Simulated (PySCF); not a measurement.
# Pt⁶⁰⁺, Pt⁶¹⁺, Pt⁶²⁺: ionisation energies in even-tempered 17s12p4d4f, part 2 of 2

Aim: the ionisation energy of platinum from differences of total energies, at each level of theory, and how far each lands from the tabulated value where there is one.

PySCF 2.14.0; even-tempered 17s12p4d4f, scalar relativity by spin-free X2C-1e. The scripts are equivalent inputs of a driver's runs.

## (4) Pt⁶²⁺, method by method

#### UHF

Input file input.py:

```python
from pyscf import gto, scf, dft, mp, cc
mol = gto.M(atom="Pt 0 0 0", charge=62, spin=2, symmetry="D2h",
            basis=gto.etbs([(0, 17, 17, 2.5), (1, 12, 22, 2.5), (2, 4, 89, 2.7), (3, 4, 130, 2.7)]),
            nucmod="G")
mf = scf.UHF(mol).sfx2c1e()
mf.irrep_nelec = {'Ag': (3, 3), 'B1u': (2, 1), 'B2u': (2, 2), 'B3u': (2, 1)}
mf.kernel()
```

What it wrote:

```text
damping factor = 0
level_shift factor = 0
DIIS = <class 'pyscf.scf.diis.CDIIS'>
diis_start_cycle = 1
diis_space = 10
diis_damp = 0
SCF conv_tol = 1e-09
SCF conv_tol_grad = None
number electrons alpha = 9  beta = 7
cycle= 1 E= -14074.003125427  delta_E= -0.00799  |g|= 0.069  |ddm|= 0.0212
cycle= 2 E= -14074.0032055755  delta_E= -8.01e-05  |g|= 0.0077  |ddm|= 0.00222
cycle= 3 E= -14074.0032066036  delta_E= -1.03e-06  |g|= 4.39e-05  |ddm|= 0.000279
cycle= 4 E= -14074.0032066036  delta_E= -2.91e-11  |g|= 9.54e-07  |ddm|= 1.01e-06
converged SCF energy = -14074.0032066036  <S^2> = 2.0002527  2S+1 = 3.0001685
```

CPU time 2.7 s on a shared host, the integrals not counted.

The occupied shells:

```tsv
shell	electrons	mean orbital energy (eV)	spread (eV)	rms radius (bohr)
1s α	1	-83839.9	0	0.0194
1s β	1	-83823.1	0	0.0194
2s α	1	-18807.8	0	0.0772
2s β	1	-18797.5	0	0.0772
2p α	3	-17014.4	11.770	0.0704
2p β	3	-16994.3	10.157	0.0704
3s α	1	-7490.2	0	0.186
3s β	1	-7429.5	0	0.186
3p α	3	-6941.8	17.487	0.185
3p β	1	-6913.8	0	0.185
```

⟨S²⟩ = 2.000, ⟨L²⟩ = 2.00.

Spin-orbit constants on these orbitals (cm⁻¹; bare nucleus, screened nucleus, mean field): 3p 2314000, 2255000, 2239000. To first order in LS coupling the lowest level has J = 2 and lies 139 eV below the centre of the term.

Spin-orbit coupling is strong in this species (close to jj coupling), so the high-spin LS determinant is a model state, not a physical level.

#### LDA

Changes to input.py:

```diff
@@ -4,3 +4,3 @@
             nucmod="G")
-mf = scf.UHF(mol).sfx2c1e()
+mf = dft.UKS(mol, xc="LDA,VWN").sfx2c1e()
 mf.irrep_nelec = {'Ag': (3, 3), 'B1u': (2, 1), 'B2u': (2, 2), 'B3u': (2, 1)}
```

What it wrote:

```text
damping factor = 0
level_shift factor = 0
DIIS = <class 'pyscf.scf.diis.CDIIS'>
diis_start_cycle = 1
diis_space = 10
diis_damp = 0
SCF conv_tol = 1e-09
SCF conv_tol_grad = None
number electrons alpha = 9  beta = 7
XC functionals = LDA,VWN
    P. A. M. Dirac.,  Math. Proc. Cambridge Philos. Soc. 26, 376 (1930)
    F. Bloch.,  Z. Phys. 57, 545 (1929)
    S. H. Vosko, L. Wilk, and M. Nusair.,  Can. J. Phys. 58, 1200 (1980)
cycle= 1 E= -14064.1862361773  delta_E= -0.0262  |g|= 0.081  |ddm|= 0.0281
cycle= 2 E= -14064.1862435175  delta_E= -7.34e-06  |g|= 0.00399  |ddm|= 0.000553
cycle= 3 E= -14064.1862435422  delta_E= -2.46e-08  |g|= 7.91e-05  |ddm|= 3.34e-05
cycle= 4 E= -14064.1862435421  delta_E= 3.64e-12  |g|= 7.27e-07  |ddm|= 9.53e-07
converged SCF energy = -14064.1862435421  <S^2> = 2.0000428  2S+1 = 3.0000285
```

CPU time 0.35 s on a shared host, the integrals not counted.

#### PBE

Changes to input.py:

```diff
@@ -4,3 +4,3 @@
             nucmod="G")
-mf = dft.UKS(mol, xc="LDA,VWN").sfx2c1e()
+mf = dft.UKS(mol, xc="PBE").sfx2c1e()
 mf.irrep_nelec = {'Ag': (3, 3), 'B1u': (2, 1), 'B2u': (2, 2), 'B3u': (2, 1)}
```

What it wrote:

```text
damping factor = 0
level_shift factor = 0
DIIS = <class 'pyscf.scf.diis.CDIIS'>
diis_start_cycle = 1
diis_space = 10
diis_damp = 0
SCF conv_tol = 1e-09
SCF conv_tol_grad = None
number electrons alpha = 9  beta = 7
XC functionals = PBE
    J. P. Perdew, K. Burke, and M. Ernzerhof.,  Phys. Rev. Lett. 77, 3865 (1996)
    J. P. Perdew, K. Burke, and M. Ernzerhof.,  Phys. Rev. Lett. 78, 1396 (1997)
    J. P. Perdew, K. Burke, and M. Ernzerhof.,  Phys. Rev. Lett. 77, 3865 (1996)
    J. P. Perdew, K. Burke, and M. Ernzerhof.,  Phys. Rev. Lett. 78, 1396 (1997)
cycle= 1 E= -14076.0038838739  delta_E= -0.0207  |g|= 0.0272  |ddm|= 0.0214
cycle= 2 E= -14076.0038860983  delta_E= -2.22e-06  |g|= 0.000508  |ddm|= 0.000446
cycle= 3 E= -14076.0038860994  delta_E= -1.11e-09  |g|= 1.09e-05  |ddm|= 8.02e-06
cycle= 4 E= -14076.0038860994  delta_E= -9.09e-12  |g|= 2.31e-07  |ddm|= 2.2e-07
converged SCF energy = -14076.0038860994  <S^2> = 2.0000757  2S+1 = 3.0000505
```

CPU time 0.47 s on a shared host, the integrals not counted.

#### PBE0

Changes to input.py:

```diff
@@ -4,3 +4,3 @@
             nucmod="G")
-mf = dft.UKS(mol, xc="PBE").sfx2c1e()
+mf = dft.UKS(mol, xc="PBE0").sfx2c1e()
 mf.irrep_nelec = {'Ag': (3, 3), 'B1u': (2, 1), 'B2u': (2, 2), 'B3u': (2, 1)}
```

What it wrote:

```text
damping factor = 0
level_shift factor = 0
DIIS = <class 'pyscf.scf.diis.CDIIS'>
diis_start_cycle = 1
diis_space = 10
diis_damp = 0
SCF conv_tol = 1e-09
SCF conv_tol_grad = None
number electrons alpha = 9  beta = 7
XC functionals = PBE0
    C. Adamo and V. Barone.,  J. Chem. Phys. 110, 6158 (1999)
    M. Ernzerhof and G. E. Scuseria.,  J. Chem. Phys. 110, 5029 (1999)
cycle= 1 E= -14075.6807804565  delta_E= -0.0138  |g|= 0.0291  |ddm|= 0.0194
cycle= 2 E= -14075.6807869344  delta_E= -6.48e-06  |g|= 0.00104  |ddm|= 0.000691
cycle= 3 E= -14075.6807869475  delta_E= -1.31e-08  |g|= 2.32e-05  |ddm|= 3.09e-05
cycle= 4 E= -14075.6807869475  delta_E= 9.09e-12  |g|= 2.15e-07  |ddm|= 6.96e-07
converged SCF energy = -14075.6807869475  <S^2> = 2.0001093  2S+1 = 3.0000729
```

CPU time 0.81 s on a shared host, the integrals not counted.

#### r2SCAN

Changes to input.py:

```diff
@@ -4,3 +4,3 @@
             nucmod="G")
-mf = dft.UKS(mol, xc="PBE0").sfx2c1e()
+mf = dft.UKS(mol, xc="R2SCAN").sfx2c1e()
 mf.irrep_nelec = {'Ag': (3, 3), 'B1u': (2, 1), 'B2u': (2, 2), 'B3u': (2, 1)}
```

What it wrote:

```text
damping factor = 0
level_shift factor = 0
DIIS = <class 'pyscf.scf.diis.CDIIS'>
diis_start_cycle = 1
diis_space = 10
diis_damp = 0
SCF conv_tol = 1e-09
SCF conv_tol_grad = None
number electrons alpha = 9  beta = 7
XC functionals = R2SCAN
    J. W. Furness, A. D. Kaplan, J. Ning, J. P. Perdew, and J. Sun.,  J. Phys. Chem. Lett. 11, 8208-8215 (2020)
    J. W. Furness, A. D. Kaplan, J. Ning, J. P. Perdew, and J. Sun.,  J. Phys. Chem. Lett. 11, 9248-9248 (2020)
    J. W. Furness, A. D. Kaplan, J. Ning, J. P. Perdew, and J. Sun.,  J. Phys. Chem. Lett. 11, 8208-8215 (2020)
    J. W. Furness, A. D. Kaplan, J. Ning, J. P. Perdew, and J. Sun.,  J. Phys. Chem. Lett. 11, 9248-9248 (2020)
cycle= 1 E= -14075.8674884648  delta_E= -0.0142  |g|= 0.0348  |ddm|= 0.0241
cycle= 2 E= -14075.8674939841  delta_E= -5.52e-06  |g|= 0.00102  |ddm|= 0.000609
cycle= 3 E= -14075.8674939906  delta_E= -6.53e-09  |g|= 2.59e-05  |ddm|= 2.11e-05
cycle= 4 E= -14075.8674939906  delta_E= 1.82e-12  |g|= 8.03e-07  |ddm|= 4.16e-07
converged SCF energy = -14075.8674939906  <S^2> = 2.0001652  2S+1 = 3.0001101
```

It used 0.96 s of CPU time after the integrals (shared host).

#### MN15

Changes to input.py:

```diff
@@ -4,3 +4,3 @@
             nucmod="G")
-mf = dft.UKS(mol, xc="R2SCAN").sfx2c1e()
+mf = dft.UKS(mol, xc="MN15").sfx2c1e()
 mf.irrep_nelec = {'Ag': (3, 3), 'B1u': (2, 1), 'B2u': (2, 2), 'B3u': (2, 1)}
```

What it wrote:

```text
damping factor = 0
level_shift factor = 0
DIIS = <class 'pyscf.scf.diis.CDIIS'>
diis_start_cycle = 1
diis_space = 10
diis_damp = 0
SCF conv_tol = 1e-09
SCF conv_tol_grad = None
number electrons alpha = 9  beta = 7
XC functionals = MN15
    H. S. Yu, X. He, S. L. Li, and D. G. Truhlar.,  Chem. Sci. 7, 5032-5051 (2016)
    H. S. Yu, X. He, S. L. Li, and D. G. Truhlar.,  Chem. Sci. 7, 5032-5051 (2016)
cycle= 1 E= -14089.8638286357  delta_E= -0.36  |g|= 2.25  |ddm|= 0.104
cycle= 2 E= -14089.864190435  delta_E= -0.000362  |g|= 0.102  |ddm|= 0.00256
cycle= 3 E= -14089.8641914757  delta_E= -1.04e-06  |g|= 0.00255  |ddm|= 0.000136
cycle= 4 E= -14089.8641914777  delta_E= -2e-09  |g|= 6.6e-05  |ddm|= 9.53e-06
cycle= 5 E= -14089.8641914777  delta_E= -1.09e-11  |g|= 3.33e-06  |ddm|= 4.71e-07
converged SCF energy = -14089.8641914777  <S^2> = 2.0000317  2S+1 = 3.0000211
```

CPU time 1.6 s on a shared host, the integrals not counted.

#### M06

Changes to input.py:

```diff
@@ -4,3 +4,3 @@
             nucmod="G")
-mf = dft.UKS(mol, xc="MN15").sfx2c1e()
+mf = dft.UKS(mol, xc="M06").sfx2c1e()
 mf.irrep_nelec = {'Ag': (3, 3), 'B1u': (2, 1), 'B2u': (2, 2), 'B3u': (2, 1)}
```

What it wrote:

```text
damping factor = 0
level_shift factor = 0
DIIS = <class 'pyscf.scf.diis.CDIIS'>
diis_start_cycle = 1
diis_space = 10
diis_damp = 0
SCF conv_tol = 1e-09
SCF conv_tol_grad = None
number electrons alpha = 9  beta = 7
XC functionals = M06
    Y. Zhao and D. G. Truhlar.,  Theor. Chem. Acc. 120, 215 (2008)
    Y. Zhao and D. G. Truhlar.,  Theor. Chem. Acc. 120, 215 (2008)
cycle= 1 E= -14076.4652660006  delta_E= -0.0128  |g|= 0.148  |ddm|= 0.0186
cycle= 2 E= -14076.4652699029  delta_E= -3.9e-06  |g|= 0.00141  |ddm|= 0.000495
cycle= 3 E= -14076.4652699092  delta_E= -6.31e-09  |g|= 3.54e-05  |ddm|= 2.08e-05
cycle= 4 E= -14076.4652699092  delta_E= -1.46e-11  |g|= 1.5e-06  |ddm|= 8.41e-07
converged SCF energy = -14076.4652699092  <S^2> = 2.0000723  2S+1 = 3.0000482
```

It used 1.3 s of CPU time after the integrals (shared host).

#### MP2 (outer shells)

Changes to input.py:

```diff
@@ -4,4 +4,5 @@
             nucmod="G")
-mf = dft.UKS(mol, xc="M06").sfx2c1e()
+mf = scf.UHF(mol).sfx2c1e()
 mf.irrep_nelec = {'Ag': (3, 3), 'B1u': (2, 1), 'B2u': (2, 2), 'B3u': (2, 1)}
 mf.kernel()
+mp.UMP2(mf, frozen=1).kernel()
```

This step left no log, only its results.

CPU time 0.6 s on a shared host, the integrals not counted.

With 14 electrons correlated, the MP2 correlation energy is -0.61729 hartree (-0.16949 same spin, -0.44780 opposite spin); the SCS form gives -0.59386. Largest pairs of shells: 2p-2p -0.2033, 2p-3p -0.0956, 3s-3p -0.0872, 3p-3p -0.0838, 2s-2p -0.0618.

## (5) How the shells move

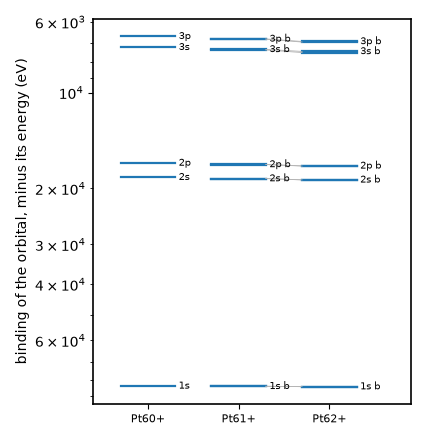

Hartree-Fock orbital energies of the states on a logarithmic scale (a, b: spin up and down; * marks an excited configuration).

## (6) Differences of total energies

Ionisation energy: Pt⁶⁰⁺ [Ar] (1S) → Pt⁶¹⁺ [Ne] 3s2 3p5 (2P).

```tsv
method	value (eV)	less the reference (eV)	CPU time, both states (s)
UHF	6659.9	+5.6	5
LDA	6660.0	+5.7	0.65
PBE	6661.0	+6.7	0.85
PBE0	6661.3	+7.0	1.4
r2SCAN	6662.5	+8.2	1.6
MN15	6667.0	+12.7	3.1
M06	6662.1	+7.8	2.3
MP2 (outer shells)	6661.0	+6.7	6
SCS-MP2 (outer shells)	6660.9	+6.6	6
```

Reference: 6517 ± 10 eV (theoretical estimate listed by NIST; NIST Atomic Spectra Database, ionization energies). A first-order spin-orbit estimate (lowest level to lowest level, LS coupling) adds -137.3 eV; the last energy column includes it. For this ion Breit and QED terms and the two-electron picture change, all absent here, are large against electron correlation.

Ionisation energy: Pt⁶¹⁺ [Ne] 3s2 3p5 (2P) → Pt⁶²⁺ [Ne] 3s2 3p4 (3P).

```tsv
method	value (eV)	less the reference (eV)	CPU time, both states (s)
UHF	6785.8	+139.8	5.3
LDA	6787.5	+141.5	0.67
PBE	6788.7	+142.7	0.89
PBE0	6788.5	+142.5	1.6
r2SCAN	6789.2	+143.2	1.9
MN15	6800.2	+154.2	3.1
M06	6788.6	+142.6	2.6
MP2 (outer shells)	6787.1	+141.1	6.4
SCS-MP2 (outer shells)	6787.0	+141.0	6.4
```

Reference: 6646 ± 12 eV (theoretical estimate listed by NIST; NIST Atomic Spectra Database, ionization energies). Spin-orbit coupling is strong in these open shells (close to jj coupling). The scalar numbers leave it out, so it can dominate the gap to the real levels. For this ion Breit and QED terms and the two-electron picture change, all absent here, are large against electron correlation.

Ionisation energy: Pt⁶²⁺ [Ne] 3s2 3p4 (3P) → Pt⁶³⁺ [Ne] 3s2 3p3 (4S).

```tsv
method	value (eV)	less the reference (eV)
UHF	6912.7	+125.7
LDA	6915.2	+128.2
PBE	6917.0	+130.0
PBE0	6916.4	+129.4
r2SCAN	6916.1	+129.1
MN15	6934.3	+147.3
M06	6915.3	+128.3
MP2 (outer shells)	6914.0	+127.0
SCS-MP2 (outer shells)	6914.0	+127.0
```

Reference: 6787 ± 15 eV (theoretical estimate listed by NIST; NIST Atomic Spectra Database, ionization energies). Spin-orbit coupling is strong in these open shells (close to jj coupling). The scalar numbers leave it out, so it can dominate the gap to the real levels. The tabulated ground level of one species does not belong to the high-spin term computed here, so part of the gap to the reference is the choice of state. For this ion Breit and QED terms and the two-electron picture change, all absent here, are large against electron correlation.

The differences also use runs on Pt⁶³⁺ [Ne] 3s2 3p3 (4S), which are not shown here. Times are CPU seconds on a shared host without the integrals; correlated rows include their Hartree-Fock run, whose time holds the symmetry-adapted start and any spin-orbit constants, while functionals begin from orbitals already made.

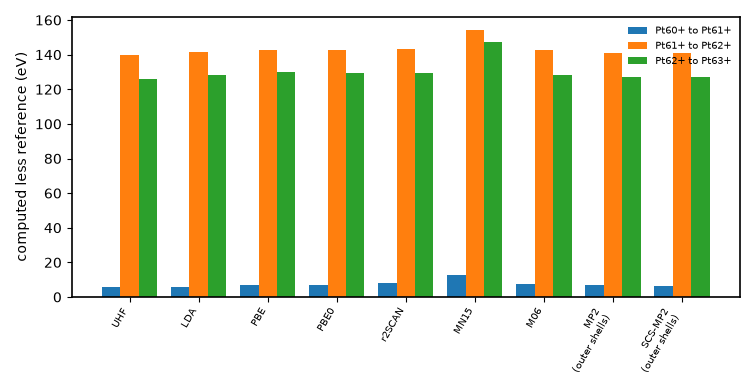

Computed less reference values by method, where the reference is not like for like or is itself uncertain, spin-orbit estimate included.

## (7) What came out

The summary covers parts 1 to 2.

```
                quantity                                                          value
ionisation energy, Pt⁶⁰⁺  UHF 6659.9, MP2 (outer shells) 6661.0 eV; reference 6517 ± 10
ionisation energy, Pt⁶¹⁺  UHF 6785.8, MP2 (outer shells) 6787.1 eV; reference 6646 ± 12
ionisation energy, Pt⁶²⁺  UHF 6912.7, MP2 (outer shells) 6914.0 eV; reference 6787 ± 15
```

What this shows: For the first difference the methods span 7.159 eV, from UHF (6659.9) to MN15 (6667.0). The reference is uncertain or not like for like (spin-orbit coupling or other relativistic terms), so no ranking of close methods is drawn. All values hold for this basis alone; no basis-set limit was taken.
